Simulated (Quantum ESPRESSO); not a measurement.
# Monolayer InSe, strain +4 %: surface electronic structure, part 2 of 3

Aim: the bands that angle-resolved photoemission would see on monolayer InSe, strain +4 %, and the vacuum level. Spin–orbit coupling is left out of the bands unless a step names it.

Quantum ESPRESSO 7.5; DFT, PBEsol, plane waves, ultrasoft GBRV pseudopotentials, scalar-relativistic.

So far, gap on the k-mesh (eV): step 2 (relaxation) 0.910.

## 3. Self-consistent run

The self-consistent run comes first.

File scf.in:

```
&control
  calculation = 'scf'
  prefix = 'pes'
  outdir = './tmp'
  pseudo_dir = './pp'
  tprnfor = .true.
/
&system
  ibrav = 0
  nat = 4
  ntyp = 2
  ecutwfc = 40.0
  ecutrho = 200.0
  occupations = 'smearing'
  nbnd = 28
  smearing = 'fd'
  degauss = 0.00147
/
&electrons
  conv_thr = 2.4e-08
  mixing_beta = 0.3
  electron_maxstep = 120
  mixing_mode = 'local-TF'
/
ATOMIC_SPECIES
Se 78.9710 se_pbesol_v1.uspp.F.UPF
In 114.8180 in_pbesol_v1.4.uspp.F.UPF
CELL_PARAMETERS angstrom
 4.160000150 0.000000000 0.000000000
 -2.080000080 3.602664130 0.000000000
 0.000000000 0.000000000 20.357713690
ATOMIC_POSITIONS crystal
Se 0.333333330 0.666666670 0.625791280
In 0.666666670 0.333333330 0.567938080
In 0.666666670 0.333333330 0.432119260
Se 0.333333330 0.666666670 0.374317210
K_POINTS automatic
6 6 1 0 0 0
```

On the command line:

```bash
OMP_NUM_THREADS=1 mpirun -n 4 pw.x -nk 4 -in scf.in > scf.out
```

What it wrote:

```text
[banner, memory and clock lines left out]
Program PWSCF v.7.5 starts

          URL

     Message from routine setup:
     using ibrav=0 with symmetry is DISCOURAGED, use correct ibrav instead

     G-vector sticks info

     bravais-lattice index     =            0
     lattice parameter (alat)  =       7.8613  a.u.
     unit-cell volume          =    2058.9354 (a.u.)^3
     number of atoms/cell      =            4
     number of atomic types    =            2
     number of electrons       =        38.00
     number of Kohn-Sham states=           28
     kinetic-energy cutoff     =      40.0000  Ry
     charge density cutoff     =     200.0000  Ry
     scf convergence threshold =      2.4E-08
     mixing beta               =       0.3000
     number of iterations used =            8  local-TF  mixing
     Exchange-correlation= SLA  PW   PSX  PSC
                           (   1   4  10   8   0   0   0)

     celldm(1)=   7.861261  celldm(2)=   0.000000  celldm(3)=   0.000000
     celldm(4)=   0.000000  celldm(5)=   0.000000  celldm(6)=   0.000000

     crystal axes: (cart. coord. in units of alat)
               a(1) = (   1.000000   0.000000   0.000000 )
               a(2) = (  -0.500000   0.866025   0.000000 )
               a(3) = (   0.000000   0.000000   4.893681 )

     reciprocal axes: (cart. coord. in units 2 pi/alat)
               b(1) = (  1.000000  0.577351 -0.000000 )
               b(2) = (  0.000000  1.154701  0.000000 )
               b(3) = (  0.000000 -0.000000  0.204345 )

     PseudoPot. # 1 for Se read from file:
     ./pp/se_pbesol_v1.uspp.F.UPF
     Pseudo is Ultrasoft + core correction, Zval =  6.0
     Generated by new atomic code, or converted to UPF format
     Using radial grid of  877 points,  6 beta functions with:
                l(1) =   0
                l(2) =   0
                l(3) =   1
                l(4) =   1
                l(5) =   2
                l(6) =   2
     Q(r) pseudized with  8 coefficients,  rinner =    1.300   1.300   1.300
                                                       1.300   1.300

     PseudoPot. # 2 for In read from file:
     ./pp/in_pbesol_v1.4.uspp.F.UPF
     Pseudo is Ultrasoft + core correction, Zval = 13.0
     Generated by new atomic code, or converted to UPF format
     Using radial grid of  889 points,  6 beta functions with:
                l(1) =   0
                l(2) =   0
                l(3) =   1
                l(4) =   1
                l(5) =   2
                l(6) =   2
     Q(r) pseudized with  6 coefficients,  rinner =    1.400   1.400   1.400
                                                       1.400   1.400

     atomic species   valence    mass     pseudopotential
     Se                6.00    78.97100     Se( 1.00)
     In               13.00   114.81800     In( 1.00)

      6 Sym. Ops. (no inversion) found

   Cartesian axes

     site n.     atom                  positions (alat units)
         1        Se     tau(   1) = (  -0.0000000   0.5773500   3.0624229  )
         2        In     tau(   2) = (   0.5000000   0.2886750   2.7793078  )
         3        In     tau(   3) = (   0.5000000   0.2886750   2.1146538  )
         4        Se     tau(   4) = (  -0.0000000   0.5773500   1.8317890  )

     number of k points=     7  Fermi-Dirac smearing, width (Ry)=  0.0015
                       cart. coord. in units 2pi/alat
        k(    1) = (   0.0000000   0.0000000   0.0000000), wk =   0.0555556
        k(    2) = (   0.0000000   0.1924502   0.0000000), wk =   0.3333333
        k(    3) = (   0.0000000   0.3849004   0.0000000), wk =   0.3333333
        k(    4) = (   0.0000000  -0.5773505   0.0000000), wk =   0.1666667
        k(    5) = (   0.1666667   0.2886753   0.0000000), wk =   0.3333333
        k(    6) = (   0.1666667   0.4811254   0.0000000), wk =   0.6666667
        k(    7) = (   0.3333333   0.5773505   0.0000000), wk =   0.1111111

     Dense  grid:    98423 G-vectors     FFT dimensions: (  36,  36, 180)

     Smooth grid:    70319 G-vectors     FFT dimensions: (  32,  32, 160)

     Initial potential from superposition of free atoms

     starting charge      34.9999, renormalised to      38.0000

     negative rho (up, down):  3.685E-04 0.000E+00
     Starting wfcs are   26 randomized atomic wfcs +    2 random wfcs

     per-process dynamical memory:    74.5 Mb

     Self-consistent Calculation

     iteration #  1     ecut=    40.00 Ry     beta= 0.30
     Davidson diagonalization with overlap
     ethr =  1.00E-02,  avg # of iterations =  7.6

     negative rho (up, down):  8.898E-05 0.000E+00

     total energy              =    -353.73478042 Ry
     estimated scf accuracy    <       4.00694688 Ry

     iteration #  2     ecut=    40.00 Ry     beta= 0.30
     Davidson diagonalization with overlap
     ethr =  1.00E-02,  avg # of iterations =  1.0

     negative rho (up, down):  1.663E-04 0.000E+00

     total energy              =    -352.75904062 Ry
     estimated scf accuracy    <       1.96471853 Ry

     iteration #  3     ecut=    40.00 Ry     beta= 0.30
     Davidson diagonalization with overlap
     ethr =  5.17E-03,  avg # of iterations =  2.0

     negative rho (up, down):  9.989E-05 0.000E+00

     total energy              =    -353.09906906 Ry
     estimated scf accuracy    <       0.07084346 Ry

     iteration #  4     ecut=    40.00 Ry     beta= 0.30
     Davidson diagonalization with overlap
     ethr =  1.86E-04,  avg # of iterations =  8.7

     negative rho (up, down):  3.983E-05 0.000E+00

     total energy              =    -353.10292730 Ry
     estimated scf accuracy    <       0.02110777 Ry

     iteration #  5     ecut=    40.00 Ry     beta= 0.30
     Davidson diagonalization with overlap
     ethr =  5.55E-05,  avg # of iterations =  2.9

     negative rho (up, down):  2.131E-05 0.000E+00

     total energy              =    -353.10704507 Ry
     estimated scf accuracy    <       0.00132150 Ry

     iteration #  6     ecut=    40.00 Ry     beta= 0.30
     Davidson diagonalization with overlap
     ethr =  3.48E-06,  avg # of iterations =  6.4

     negative rho (up, down):  3.486E-05 0.000E+00

     total energy              =    -353.10676154 Ry
     estimated scf accuracy    <       0.00074206 Ry

     iteration #  7     ecut=    40.00 Ry     beta= 0.30
     Davidson diagonalization with overlap
     ethr =  1.95E-06,  avg # of iterations =  4.3

     negative rho (up, down):  5.080E-05 0.000E+00

     total energy              =    -353.10692743 Ry
     estimated scf accuracy    <       0.00002087 Ry

     iteration #  8     ecut=    40.00 Ry     beta= 0.30
     Davidson diagonalization with overlap
     ethr =  5.49E-08,  avg # of iterations =  5.0

     negative rho (up, down):  1.068E-04 0.000E+00

     total energy              =    -353.10694984 Ry
     estimated scf accuracy    <       0.00000646 Ry

     iteration #  9     ecut=    40.00 Ry     beta= 0.30
     Davidson diagonalization with overlap
     ethr =  1.70E-08,  avg # of iterations =  4.6

     negative rho (up, down):  1.643E-04 0.000E+00

     total energy              =    -353.10695333 Ry
     estimated scf accuracy    <       0.00000356 Ry

     iteration # 10     ecut=    40.00 Ry     beta= 0.30
     Davidson diagonalization with overlap
     ethr =  9.37E-09,  avg # of iterations =  2.1

     negative rho (up, down):  2.519E-04 0.000E+00

     total energy              =    -353.10695470 Ry
     estimated scf accuracy    <       0.00000174 Ry

     iteration # 11     ecut=    40.00 Ry     beta= 0.30
     Davidson diagonalization with overlap
     ethr =  4.58E-09,  avg # of iterations =  3.0

     negative rho (up, down):  3.231E-04 0.000E+00

     total energy              =    -353.10695516 Ry
     estimated scf accuracy    <       0.00000023 Ry

     iteration # 12     ecut=    40.00 Ry     beta= 0.30
     Davidson diagonalization with overlap
     ethr =  6.13E-10,  avg # of iterations =  2.9

     negative rho (up, down):  3.632E-04 0.000E+00

     total energy              =    -353.10695521 Ry
     estimated scf accuracy    <       0.00000014 Ry

     iteration # 13     ecut=    40.00 Ry     beta= 0.30
     Davidson diagonalization with overlap
     ethr =  3.68E-10,  avg # of iterations =  1.7

     negative rho (up, down):  3.711E-04 0.000E+00

     total energy              =    -353.10695524 Ry
     estimated scf accuracy    <       0.00000003 Ry

     iteration # 14     ecut=    40.00 Ry     beta= 0.30
     Davidson diagonalization with overlap
     ethr =  9.07E-11,  avg # of iterations =  2.0

     negative rho (up, down):  3.506E-04 0.000E+00

     End of self-consistent calculation

          k = 0.0000 0.0000 0.0000 (  8699 PWs)   bands (ev):

   -15.6401 -15.4212 -15.4212 -15.3235 -15.3235 -15.3209 -15.3209 -15.1407
   -15.1407 -15.1317 -14.0579 -13.8894  -6.7458  -4.3011  -2.3749  -2.3749
    -2.2785  -2.2785  -1.4850  -0.4706   0.7666   2.9756   2.9756   3.9152
     4.1267   4.2734   4.2734   4.9063

          k = 0.0000 0.1925 0.0000 (  8764 PWs)   bands (ev):

   -15.6385 -15.4869 -15.4201 -15.4107 -15.3317 -15.3109 -15.3065 -15.1737
   -15.1426 -15.0595 -13.8283 -13.6818  -6.6999  -4.6495  -3.4382  -3.0689
    -2.6664  -2.5321  -1.3804   0.5462   1.4424   2.4104   3.2747   3.5204
     4.2071   4.4678   4.8403   5.1155

          k = 0.0000 0.3849 0.0000 (  8802 PWs)   bands (ev):

   -15.6606 -15.5641 -15.5326 -15.4208 -15.3446 -15.2824 -15.2774 -15.1874
   -15.1459 -15.0037 -13.3465 -13.2402  -6.9260  -5.8042  -4.1600  -3.1532
    -3.1217  -2.9649  -1.8269   0.7769   0.8153   3.0354   3.0939   3.5439
     4.9150   5.0756   5.7282   5.7320

          k = 0.0000-0.5774 0.0000 (  8822 PWs)   bands (ev):

   -15.6907 -15.5806 -15.5746 -15.4219 -15.3507 -15.2668 -15.2627 -15.1927
   -15.1473 -14.9839 -13.0763 -12.9943  -7.2589  -6.3961  -3.9893  -3.3641
    -3.1549  -2.9709  -2.3867   0.6091   0.6121   2.7430   2.9691   3.5604
     5.5923   5.9463   6.1036   6.4656

          k = 0.1667 0.2887 0.0000 (  8814 PWs)   bands (ev):

   -15.6476 -15.5520 -15.5038 -15.4235 -15.3372 -15.2947 -15.2882 -15.1817
   -15.1470 -15.0156 -13.4728 -13.3561  -6.7875  -5.4276  -3.9573  -3.4030
    -3.1709  -3.1006  -1.5875   1.2512   1.6714   2.3533   3.3843   3.5166
     4.1727   4.8391   5.1892   5.4744

          k = 0.1667 0.4811 0.0000 (  8798 PWs)   bands (ev):

   -15.6814 -15.5761 -15.5748 -15.4296 -15.3406 -15.2789 -15.2708 -15.1838
   -15.1529 -14.9860 -13.0795 -12.9970  -7.1277  -6.2057  -4.2143  -3.7894
    -3.6307  -2.8709  -2.2243   1.2364   1.2867   2.7021   3.3696   3.4785
     4.9326   5.8323   5.8509   6.2379

          k = 0.3333 0.5774 0.0000 (  8886 PWs)   bands (ev):

   -15.6887 -15.5914 -15.5796 -15.4381 -15.3313 -15.2864 -15.2711 -15.1692
   -15.1678 -14.9800 -12.9380 -12.8690  -7.1618  -6.2724  -4.7348  -4.3901
    -3.2682  -2.7474  -2.5941   1.1926   1.6060   2.6092   3.8167   4.2990
     5.3942   5.7974   6.2457   6.3963

     the Fermi energy is    -0.9119 ev

!    total energy              =    -353.10695528 Ry
     estimated scf accuracy    <          8.0E-09 Ry
     smearing contrib. (-TS)   =      -0.00000000 Ry
     internal energy E=F+TS    =    -353.10695528 Ry

     The total energy is F=E-TS. E is the sum of the following terms:
     one-electron contribution =   -1107.32262943 Ry
     hartree contribution      =     568.25585969 Ry
     xc contribution           =    -133.50402057 Ry
     ewald contribution        =     319.46383503 Ry

     convergence has been achieved in  14 iterations

     negative rho (up, down):  3.506E-04 0.000E+00

     Forces acting on atoms (cartesian axes, Ry/au):

     atom    1 type  1   force =     0.00000000    0.00000000    0.00276685
     atom    2 type  2   force =     0.00000000    0.00000000    0.00065497
     atom    3 type  2   force =     0.00000000    0.00000000   -0.00043371
     atom    4 type  1   force =     0.00000000    0.00000000   -0.00298811

     Total force =     0.004147     Total SCF correction =     0.000160

     XML data file, charge density, pseudopotentials, collected wavefunctions

                                        0.00s GPU  (     129 calls)
```

Run time: 21 s. Hardware: 4 MPI ranks of Arm Neoverse V2, shared host; 84 s of CPU time.

This step gave:

```
free energy       : -4804.2649 eV
Fermi energy      : -0.9119 eV
gap on the k-mesh : 0.9097 eV
```

## 4. Planar potential and vacuum level

pp.x writes the bare plus Hartree potential and average.x takes its planar mean, whose flat part in the vacuum is the vacuum level.

File pp.in:

```
&inputpp
  prefix = 'pes'
  outdir = './tmp'
  filplot = 'v.dat'
  plot_num = 11
/
```

File average.in:

```
1
v.dat
1.0
400
3
3.779
```

On the command line:

```bash
OMP_NUM_THREADS=1 pp.x -in pp.in > pp.out
OMP_NUM_THREADS=1 average.x < average.in > average.out
```

What it wrote:

```text
[banner, memory and clock lines left out]
Program POST-PROC v.7.5 starts

          URL

     ./tmp/pes.save/

     IMPORTANT: XC functional enforced from input :
     Exchange-correlation= PBESOL
                           (   1   4  10   8   0   0   0)
     Any further DFT definition will be discarded
     Please, verify this is what you really want

     G-vector sticks info

     negative rho (up, down):  3.506E-04 0.000E+00

     Calling punch_plot, plot_num =  11
     Writing data to file  v.dat
     Message from routine chdens:
     namelist plot not found or invalid, exiting
```

Wall time 2.1 s (1 MPI rank).

Numbers from this step:

```yaml
ionisation_potential_upper_face: 5.782 eV
upper_vacuum_level_less_the_lowest_empty_level_kohn_sham_affinity: 4.873 eV
ionisation_potential_lower_face: 5.782 eV
```

From the valence-band maximum. Table of planar mean, electrostatic potential by z:

```csv
z (Å),"planar mean, electrostatic potential (eV)"
0,5.78
2,5.78
4,5.78
6,5.47
8,-8.95
10,2.89
12,-8.01
14,4.89
16,5.78
18,5.78
20,5.78
```

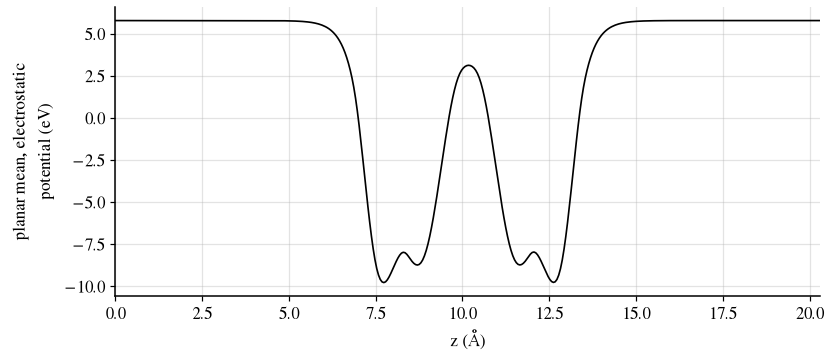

Planar mean, electrostatic potential against z.

(Continued in part 3 of 3.)

[Logs are printed without paths, hosts, clocks, repeated set-up lines and the standing remarks that a program may print on its own settings, such as how far it seeks lower states.]

[Hosts, paths, dates, database ids (printed as entryN), source tags and the programs' standing remarks are cut or masked in the printed files.]

[Maps of the electrostatic potential energy from the unnamed code leave out the sawtooth potential of an applied field or a dipole correction, so their vacuum need not be flat; work functions include it.]
